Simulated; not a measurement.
**Run report: Zr16O31 (charge +2), single-point calculation (part 1 of 2)**

System: Zr16O31 (defect cell, 47 atoms in the cell, total charge +2).
Method: DFT PBE, scalar-relativistic, plane waves, PAW, spin-polarised.

The structure derives from a Materials Project entry.

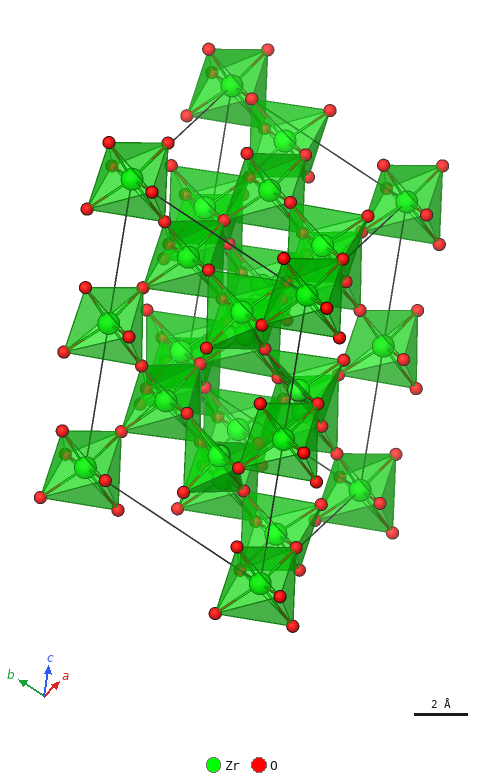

*The structure (polyhedral view of the cell of the calculation, seen at an oblique angle; polyhedra are completed across the faces of the cell). An atom can appear more than once, as a periodic image.*

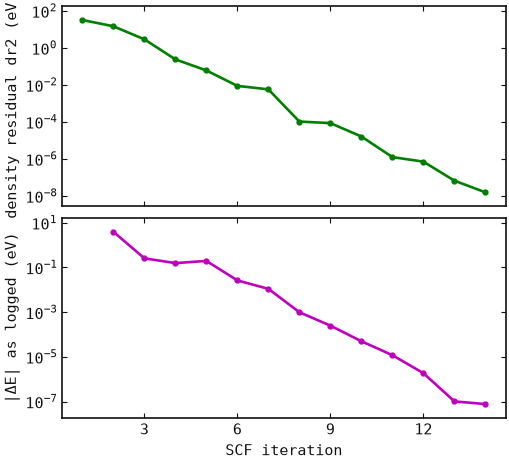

*Convergence of the self-consistent field: density residual dr2 and size of the energy change against the SCF iteration.*

The residual falls at every step.

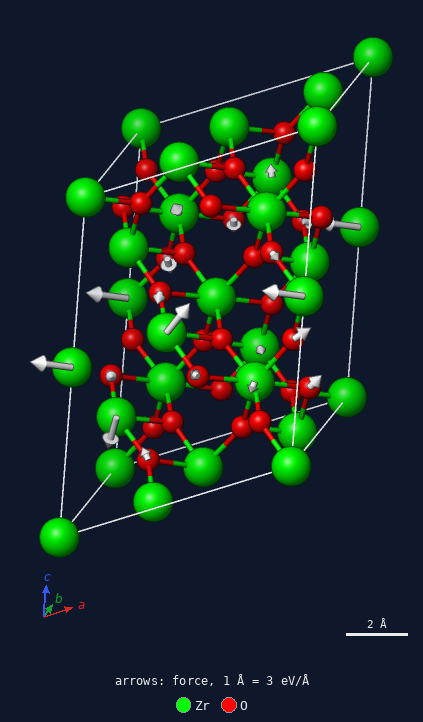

*Forces on the atoms as white arrows (ball-and-stick view of the cell of the calculation, seen slightly off an axis); the smallest are left out.*

The largest act on Zr6 (4.98 eV/Å); Zr10 (4.34 eV/Å); Zr11 (4.25 eV/Å); O34 (2.42 eV/Å), among others. Atoms are counted from 1 in the order of the input and aren't labelled in the picture. The geometry is not a stationary point of this energy.

The input that produced these results follows, with the program's output.

Input file:
```yaml
crystal:
  lattice:
    - [6.022807, -2.007602, -5.345887]
    - [-2.007602, 6.022807, -5.345887]
    - [8.030411, 8.030411, -2.0e-06]
  atoms:
    - { symbol: Zr, position: [0.0003339452, -0.0001238075, 2.57045e-05] }
    - { symbol: Zr, position: [0.5005945361, 0.4988732014, 0.0008968172] }
    - { symbol: Zr, position: [0.7539915569, 0.2521166051, 0.2494956493] }
    - { symbol: Zr, position: [0.2502437436, 0.7497763344, 0.2513241863] }
    - { symbol: Zr, position: [0.4994932463, 0.5009018544, 0.4995019492] }
    - { symbol: Zr, position: [-0.0014858155, -0.000637638, 0.5006540053], spin: 0.2 }
    - { symbol: Zr, position: [0.2505129389, 0.7533520609, 0.7475875925] }
    - { symbol: Zr, position: [0.7491060532, 0.2485507977, 0.7501649532] }
    - { symbol: Zr, position: [0.6255891999, 0.8763804692, 0.2499152511] }
    - { symbol: Zr, position: [0.127626859, 0.3750488256, 0.2512868404], spin: 0.2 }
    - { symbol: Zr, position: [0.3756666081, 0.1275196524, 0.4976461969], spin: 0.2 }
    - { symbol: Zr, position: [0.8738484739, 0.6237171233, 0.5011452766] }
    - { symbol: Zr, position: [0.1240041674, 0.3754433742, 0.7500889253] }
    - { symbol: Zr, position: [0.6228530601, 0.8730396857, 0.7508794525] }
    - { symbol: Zr, position: [0.8758620413, 0.624811189, -0.000415846] }
    - { symbol: Zr, position: [0.3749080723, 0.1240158115, 0.0005298695] }
    - { symbol: O, position: [0.7028030869, 0.701137557, 0.3981176516] }
    - { symbol: O, position: [0.9485392414, 0.4519847204, 0.6518136617] }
    - { symbol: O, position: [0.4497731821, 0.951987835, 0.6486472319] }
    - { symbol: O, position: [0.7003298526, 0.7016322168, 0.9005711477] }
    - { symbol: O, position: [0.2012415127, 0.2026132498, 0.8996049705] }
    - { symbol: O, position: [0.4542168368, 0.9496548225, 0.1473280289] }
    - { symbol: O, position: [0.9532759538, 0.4517308555, 0.1499282667] }
    - { symbol: O, position: [0.7993005563, 0.7984318489, 0.1008640936] }
    - { symbol: O, position: [0.3009590848, 0.2940254766, 0.1057991227] }
    - { symbol: O, position: [0.5461777644, 0.0529067744, 0.347924843] }
    - { symbol: O, position: [0.052811802, 0.5430663084, 0.3549363201] }
    - { symbol: O, position: [0.2949568951, 0.3013275663, 0.5969281405] }
    - { symbol: O, position: [0.792822053, 0.7936269918, 0.6032972671] }
    - { symbol: O, position: [0.0483433804, 0.5494962491, 0.8500882194] }
    - { symbol: O, position: [0.5463774473, 0.0480569315, 0.8507874947] }
    - { symbol: O, position: [0.4215930796, 0.6780862004, 0.3534211142] }
    - { symbol: O, position: [0.9274182561, 0.1759696783, 0.3533036758], spin: 0.2 }
    - { symbol: O, position: [0.1749311827, 0.9293359032, 0.5953188371], spin: 0.2 }
    - { symbol: O, position: [0.6728985074, 0.4205788728, 0.5998614398] }
    - { symbol: O, position: [0.9222697871, 0.1732661376, 0.8517441201] }
    - { symbol: O, position: [0.4194719177, 0.6727101263, 0.8533309637] }
    - { symbol: O, position: [0.6780081077, 0.4206710508, 0.0979364963] }
    - { symbol: O, position: [0.1745255946, 0.920896701, 0.1002616214] }
    - { symbol: O, position: [0.8300126769, 0.0756401121, 0.1515925889] }
    - { symbol: O, position: [0.3321609343, 0.5727679528, 0.1537890911] }
    - { symbol: O, position: [0.5752228049, 0.3316178714, 0.3947324129] }
    - { symbol: O, position: [0.0729165525, 0.8265062862, 0.3989883528] }
    - { symbol: O, position: [0.3264648966, 0.5771212836, 0.649352865] }
    - { symbol: O, position: [0.8251917278, 0.0733527902, 0.6509504554] }
    - { symbol: O, position: [0.0759842902, 0.8291073566, 0.8965219689] }
    - { symbol: O, position: [0.5748897813, 0.3269035181, 0.8985894374] }
magnetization:
  spin_polarized: true
total_charge: 2
basis:
  ecutwfc: 420
  fft_grid_basis: typed
kpoints:
  mp_grid: { grid: [2, 2, 1] }
hamiltonian:
  xc: pbe
  pseudopotentials: { kind: paw }
scf:
  occupations: { method: gaussian, width: 0.05 }
output:
  forces: true
  stress: false
  eigenvalues: true
  bader: true
  write_density: true
  volumetric_format: npy
  populations: true
```

Command:
```bash
dft run input.yaml --threads 4 --pin off --max-ram 10240MiB --backend cpu --events-out ev --progress --plain --runs-dir out
```

Log:
```
Engine: dft, aarch64-unknown-linux-gnu
Pseudopotentials: kind: paw
Pseudopotential: Zr, paw, valence charge 12, recommended cutoff 420 eV (normal), Zr.paw
Pseudopotential: O, paw, valence charge 6, recommended cutoff 420 eV (normal), O.paw
Functional definition: PBE
  parameter kappa = 0.804
  parameter beta = 0.06672455060314922
  exchange = pbe_x(kappa = kappa, mu = beta*pi^2/3)
  correlation = pbe_c(beta = beta)
Crystal: 47 atoms, lattice volume = 689.486 Å³
Basis set: ecut = 420 eV, 13445 PW (Γ), exchange–correlation on 120×120×160 points (8 copies of the dense FFT grid, shifted against one another)
Bands: 236, of which v1, the nominal top of the filled ones, is band 188 counted from 1 (187 counted from 0)
Symmetry: 1 space group operations
Space group: P1 (ITA 1), of the structure as read, at distance tolerance 8.8e-5 Å
Magnetic group: BNS 1.1 (UNI 1), of the structure as read, at distance tolerance 8.8e-5 Å
k-points: 4
Non-local potential: Zr, projectors of the file, l = 0: 3, l = 1: 2, l = 2: 2, l = 3: 2
Non-local potential: O, projectors of the file, l = 0: 2, l = 1: 2, l = 2: 1
PAW form: soft (Blöchl's): semilocal exchange-correlation on the pseudo side does not see the compensation charge
PAW one-centre angular grid: Zr, 590 points (default); XC on 64 Gauss nodes
PAW one-centre angular grid: O, 110 points (default); XC on 64 Gauss nodes
Initial density: superposition of atomic densities (chi_scale 0.1, normalization cell, long waves kept (reshape's long-wave potential 0.26 eV rms))
Starting moments: Σ|m| = 1 μB on 5 of 47 sites
Initial wavefunctions: pseudopotential atomic-orbital guess
Functional: x = pbe(κ = 0.804, μ = 0.2195149727645171), c = pbe(β = 0.06672455060314922)
SCF iter   1: F=—  HF=-84634.660922 eV  |F-HF|=—  |Δ(HF+E_count)|=         —  Δρ=3.04e-2 (↑3.04e-2 ↓3.03e-2)  dr2=3.21e1  dr2_m=7.78e-2  M=0.000 μB ∫|m|=0.113 μB  β_m=0.30  ethr=3.10e-3  ⟨swp⟩=4.2  Hψ=7039  notcnv=0  defer=62
Mixer restart at iter 1: flushing history
preconditioner: auto → Resta (q_TF=auto, 2.466 Å⁻¹)  ε∞=5.2  [insulator: Δε(μ)=1.913 eV  Ē_g=10.893 eV  σ=0.050 eV  W_gap=1.00  n_scr=176 (ndim 8)  ℏωp=22.3 eV  f_vac=0.000  D(μ)=0.00/eV (n_scr^D=0)  ε∞_Penn≈5.2]
spin=Collinear: Resta preconditioning applied to the charge; magnetization (m = ρ↑ − ρ↓) channel mixes plain (no charge-response kernel on spin).
SCF iter   2: F=—  HF=-84630.683005 eV  |F-HF|=—  |Δ(HF+E_count)|=    3.98e0  Δρ=2.05e-2 (↑1.99e-2 ↓2.05e-2)  dr2=1.47e1  dr2_m=4.00e-2  M=0.000 μB ∫|m|=0.097 μB  β_m=0.53  ethr=3.10e-3  ⟨swp⟩=2.0  Hψ=2683  notcnv=0  defer=340
SCF iter   3: F=—  HF=-84630.424716 eV  |F-HF|=—  |Δ(HF+E_count)|=   2.58e-1  Δρ=7.85e-3 (↑7.69e-3 ↓7.85e-3)  dr2=2.90e0  dr2_m=2.97e-3  M=0.000 μB ∫|m|=0.046 μB  β_m=0.61  ethr=3.10e-3  ⟨swp⟩=3.0  Hψ=2854  notcnv=0  defer=340
SCF iter   4: F=—  HF=-84630.267914 eV  |F-HF|=—  |Δ(HF+E_count)|=   1.57e-1  Δρ=3.32e-3 (↑3.24e-3 ↓3.32e-3)  dr2=2.39e-1  dr2_m=2.22e-4  M=0.000 μB ∫|m|=0.007 μB  β_m=0.76  ethr=7.72e-4  ⟨swp⟩=3.2  Hψ=3198  notcnv=0  defer=346
SCF iter   5: F=—  HF=-84630.464669 eV  |F-HF|=—  |Δ(HF+E_count)|=   1.97e-1  Δρ=1.42e-3 (↑1.42e-3 ↓1.38e-3)  dr2=6.02e-2  dr2_m=1.23e-5  M=0.000 μB ∫|m|=0.002 μB  β_m=0.74  ethr=6.35e-5  ⟨swp⟩=2.0  Hψ=2954  notcnv=0  defer=346
SCF iter   6: F=—  HF=-84630.491033 eV  |F-HF|=—  |Δ(HF+E_count)|=   2.64e-2  Δρ=5.71e-4 (↑5.67e-4 ↓5.71e-4)  dr2=8.83e-3  dr2_m=2.34e-6  M=0.000 μB ∫|m|=0.001 μB  β_m=0.85  ethr=1.60e-5  ⟨swp⟩=2.0  Hψ=2914  notcnv=0  defer=346
SCF iter   7: F=—  HF=-84630.502108 eV  |F-HF|=—  |Δ(HF+E_count)|=   1.11e-2  Δρ=4.78e-4 (↑4.75e-4 ↓4.78e-4)  dr2=5.72e-3  dr2_m=2.76e-7  M=0.000 μB ∫|m|=0.001 μB  β_m=0.72  ethr=2.35e-6  ⟨swp⟩=2.0  Hψ=2872  notcnv=0  defer=346
SCF iter   8: F=—  HF=-84630.503106 eV  |F-HF|=—  |Δ(HF+E_count)|=   9.97e-4  Δρ=6.81e-5 (↑6.81e-5 ↓6.68e-5)  dr2=1.04e-4  dr2_m=2.45e-8  M=0.000 μB ∫|m|=0.000 μB  β_m=0.86  ethr=1.52e-6  ⟨swp⟩=2.0  Hψ=2878  notcnv=0  defer=346
SCF iter   9: F=—  HF=-84630.503356 eV  |F-HF|=—  |Δ(HF+E_count)|=   2.50e-4  Δρ=5.78e-5 (↑5.73e-5 ↓5.78e-5)  dr2=8.58e-5  dr2_m=2.69e-9  M=0.000 μB ∫|m|=0.000 μB  β_m=0.73  ethr=2.77e-8  ⟨swp⟩=2.0  Hψ=3264  notcnv=0  defer=346
SCF iter  10: F=—  HF=-84630.503306 eV  |F-HF|=—  |Δ(HF+E_count)|=   5.01e-5  Δρ=2.59e-5 (↑2.59e-5 ↓2.58e-5)  dr2=1.62e-5  dr2_m=1.41e-9  M=0.000 μB ∫|m|=0.000 μB  β_m=0.71  ethr=2.28e-8  ⟨swp⟩=2.0  Hψ=2880  notcnv=0  defer=346
SCF iter  11: F=—  HF=-84630.503317 eV  |F-HF|=—  |Δ(HF+E_count)|=   1.19e-5  Δρ=6.12e-6 (↑6.12e-6 ↓6.00e-6)  dr2=1.25e-6  dr2_m=2.28e-10  M=0.000 μB ∫|m|=0.000 μB  β_m=0.85  ethr=4.30e-9  ⟨swp⟩=2.0  Hψ=2878  notcnv=0  defer=346
SCF iter  12: F=—  HF=-84630.503319 eV  |F-HF|=—  |Δ(HF+E_count)|=   1.87e-6  Δρ=5.60e-6 (↑5.56e-6 ↓5.60e-6)  dr2=7.09e-7  dr2_m=9.67e-12  M=0.000 μB ∫|m|=0.000 μB  β_m=0.73  ethr=3.33e-10  ⟨swp⟩=2.0  Hψ=2880  notcnv=0  defer=346
SCF iter  13: F=—  HF=-84630.503319 eV  |F-HF|=—  |Δ(HF+E_count)|=   1.02e-7  Δρ=1.33e-6 (↑1.33e-6 ↓1.33e-6)  dr2=6.65e-8  dr2_m=1.37e-12  M=0.000 μB ∫|m|=0.000 μB  β_m=0.85  ethr=1.89e-10  ⟨swp⟩=2.0  Hψ=2872  notcnv=0  defer=346
SCF iter  14: F=-84630.503320 eV  HF=-84630.503320 eV  |F-HF|=1.22e-9  |Δ(HF+E_count)|=   7.74e-8  Δρ=7.28e-7 (↑7.28e-7 ↓7.24e-7)  dr2=1.56e-8  dr2_m=5.34e-13  M=0.000 μB ∫|m|=0.000 μB  ethr=1.77e-11  ⟨swp⟩=10.6  Hψ=8623  notcnv=0
SCF 1 converged in 14 iterations: F = -84630.503320 eV  dr2 = 1.56e-8
  greatest PAW one-centre occupation: 0.995 electrons in one spin orbital (limit 2), on the Zr atom at site 5 (counted from 0), in its partial waves of l = 0
WARN: the starting moments were not kept: the SCF closed with an absolute magnetisation of 1.3e-6 μB, where they sum to 1 μB in size (5 sites). That is at most 0.1 of that sum. Measured as dr2_m measures the in/out step, that magnetisation stands 1.1e-13 eV from none, at or under the dr2_threshold of 1.0e-7 eV: it is no larger than a step whose dr2_m would equal this threshold. The system may hold no moment; this SCF shows only that its start led to no more than that. To try another start: raise the starting moments (crystal.atoms[].spin, magnetization.per_species, magnetization.initial_magnetization, or on a non-collinear deck that types none of these the spinor_matrix: blocks that start its atoms; where the total moment is fixed, keep their sum and leave initial_magnetization as it is; typed ones take the place of any that the run laid by itself, positive ones on a crystal's lanthanoids without a Hubbard term where scf.initial_density.shell_occupations: [] is typed) or, if the notice of its spin-set hold's release reads "site moments contracting" or "site moments show no strong build", lengthen the hold (scf.mixing.spin_hold: { on: { confirm: 4 } }). Each may lead to a state that holds a moment. A second SCF, from the converged charge density, with the starting moments and any scf.initial_density.shell_occupations laid on it anew, would have followed, and was not run: the deck does not ask for one (magnetization.retry_lost_moments is false, the default). To let it run, set magnetization.retry_lost_moments: true and run the deck again, where that key's refused combinations let it; where memory then withholds it, that run's warning says so.
SCF converged after 14 iterations
Magnetization: 0.0000 μB (188.0000 up, 188.0000 down)
Absolute magnetization: 0.0000 μB (∫|ρ↑−ρ↓|, with the PAW one-centre terms)
Spin contamination: 0.0000 ħ² per cell (⟨S²⟩ above its minimum at these occupations)
Per-site moments (μB) at R_I (Å): [(1.6806089452197503e-9, 0.8549783782165115), (5.5736054457254705e-9, 0.8553170759853923), (2.344877046708542e-9, 0.854969691621642), (7.090469833869671e-9, 0.8522934295586256), (4.89310574454982e-9, 0.8530064312690688), (-6.128340162279542e-9, 0.8431873177015725), (-1.1423228446903559e-9, 0.8543299582257121), (3.772804476597806e-9, 0.8553382488525049), (3.097944036719896e-9, 0.8542604451792596), (1.2411770630293315e-8, 0.8482060045828714), (1.1878396431893166e-8, 0.8493491433708787), (6.158148336546846e-9, 0.8505103708153338), (3.0720281044634095e-9, 0.8532701887164145), (7.083025225961678e-9, 0.8506940296269455), (3.4794393309073558e-9, 0.8525396586536662), (3.2258121449271303e-9, 0.853177171684264), (4.776396062742442e-10, 0.8556583405708023), (-1.3160226186067895e-9, 0.8532701887164145), (-3.626775364665839e-8, 0.8592953544861214), (-4.5221127348741316e-10, 0.8557599952704602), (-4.017119571362933e-10, 0.85663809937972), (-1.6527507609537211e-10, 0.8539260225902595), (-3.540900653276646e-8, 0.8598288770945655), (-2.8133079562154886e-11, 0.8573881089717889), (-3.607543801711968e-8, 0.8516086556147636), (-3.431468846691799e-8, 0.8493491433708787), (-3.314526637758587e-8, 0.8482060045828714), (-3.512434158550398e-8, 0.8527522023139567), (-2.54996482647516e-8, 0.8505103708153338), (-2.437475175685816e-10, 0.8525396586536662), (-1.1141349231690027e-9, 0.853177171684264), (-1.30727369458002e-9, 0.8522934295586256), (1.1229866167834342e-7, 0.8437610721496019), (1.1218021721942089e-7, 0.8431873177015725), (3.0520933933094957e-10, 0.8548514346649237), (-7.57837121515537e-10, 0.8549783782165115), (6.622353179832551e-10, 0.8590671700204233), (-3.0261225516865196e-10, 0.8553716061806682), (-2.728335322319838e-10, 0.8563844395994107), (-7.443060794322478e-10, 0.854969691621642), (-4.0845632964551644e-8, 0.8557485991530372), (-3.8920263708296754e-8, 0.8556407725228126), (-3.381265254996709e-8, 0.855873371038382), (-8.697221346320204e-10, 0.8552679524610115), (-3.882690244486323e-8, 0.853818187629553), (-1.61534537218289e-9, 0.8543299582257121), (-1.416530178848858e-9, 0.8553170759853923)]
Free energy (F): -84630.503320 eV
Harris-Foulkes:  -84630.503320 eV  (|F-HF|=1.22e-9)
Internal energy: -84630.503320 eV  (E = F + TS)
E sigma→0 (E₀):  -84630.503320 eV
Fermi energy:    7.485974 eV
--- Per-component energies (eV) ---
  E_band       = -2675.151421
  E_kinetic    = 10763.049776
  E_local      = -26346.065734  (includes V_loc(G=0)·N_el)
  E_nonlocal   = 2691.442740
  E_hartree    = 9278.734285
  E_xc         = -4881.505919
  E_vxc        = -5981.062381  (∫ρ·V_xc dr)
  E_paw        = -52140.382668  (= ΣΔE_a)
  E_vpaw       = -2360.063421  (= ΣTr[D̂ρ^β])
  E_aug_tail   = 0.076728  (compensation charges beyond the density's cutoff)
  E_ewald      = -23995.852528
  E_smearing   = -0.000000  (= −TS)
  E_closure    = -0.000000  (closes the sum)
  E_deformation_potential = 32.844728  (in the stress; not in F)
  Σ components = -84630.503320   (vs F -84630.503320, Δ=0.00e0)
--- Forces (eV/Å), atoms counted from 1 ---
  atom   1  Zr    -0.11786051    -0.07270472    -0.06269218
  atom   2  Zr    -0.14879192    -0.60878917    -0.65607191
  atom   3  Zr    -1.13314846    -0.66379184     0.24995592
  atom   4  Zr    -0.26705213    -0.25442887    -0.83166086
  atom   5  Zr     0.11543067     0.58325555    -0.64373225
  atom   6  Zr     0.07809322     0.06697213     4.97621569
  atom   7  Zr     1.12795402     0.12953045     1.16331850
  atom   8  Zr     0.26865732     0.78789219     0.07973939
  atom   9  Zr    -0.06003969    -1.00025887     0.01177882
  atom  10  Zr    -4.22579996    -0.14638359    -0.98777898
  atom  11  Zr     4.16956897     0.16357410    -0.79168330
  atom  12  Zr    -0.02022658    -0.09765860     0.75185590
  atom  13  Zr     0.31838046     0.74394576     0.31609248
  atom  14  Zr     0.96940473     0.98933110     0.29326288
  atom  15  Zr    -0.85547506     0.11795137    -0.46887969
  atom  16  Zr    -0.22661459    -0.75843587     0.09457320
  atom  17  O      0.17086951     0.05805698    -0.00212381
  atom  18  O     -0.26482817    -0.17197328    -0.12900105
  atom  19  O     -1.74569602    -0.08047040    -0.86122157
  atom  20  O     -0.17278512    -0.06090426     0.02856638
  atom  21  O     -0.00607450     0.00546061    -0.08336827
  atom  22  O      0.09693966     0.23194069     0.15906679
  atom  23  O      1.86516220     0.02645967    -0.57913952
  atom  24  O      0.06377055     0.03762617     0.11983924
  atom  25  O      0.52102899     1.24297166     0.52538446
  atom  26  O     -0.40718629     1.15820550     0.29689399
  atom  27  O      0.47664577    -0.84217379     0.51380555
  atom  28  O     -0.50645907    -1.24488111     0.50593721
  atom  29  O     -0.05595399    -0.02137264    -1.65673304
  atom  30  O     -0.02670776     0.00703357    -0.20760901
  atom  31  O     -0.04784755    -0.35300175     0.01021170
  atom  32  O     -0.03499245    -0.00841447     0.16875172
  atom  33  O      1.82385413     0.01687432    -1.26088452
  atom  34  O     -1.98292471    -0.02035270    -1.39255075
  atom  35  O     -0.12842150    -0.08985062    -0.16436974
  atom  36  O     -0.14626937    -0.08700674    -0.07251513
  atom  37  O     -0.42057241    -0.02761308    -0.22844994
  atom  38  O      0.61819222     0.13751015     0.11175306
  atom  39  O      0.31398013     0.05845668     0.06136245
  atom  40  O      0.10703143     0.64878488    -0.01236596
  atom  41  O      0.09435462     0.08658472     0.89482810
  atom  42  O      0.00098889    -0.25766479     0.76210725
  atom  43  O      0.00665978     0.88537219    -0.45412776
  atom  44  O     -0.09180980    -0.00826831    -0.10434185
  atom  45  O     -0.06332861    -1.16098259    -0.45598500
```

Run time: the run behind this (47 atoms in its input) took 3.3 min of wall time on 4 threads of Arm Neoverse V1, with a peak memory of 3.4 GiB. The host was shared with other jobs. The program was a development build.
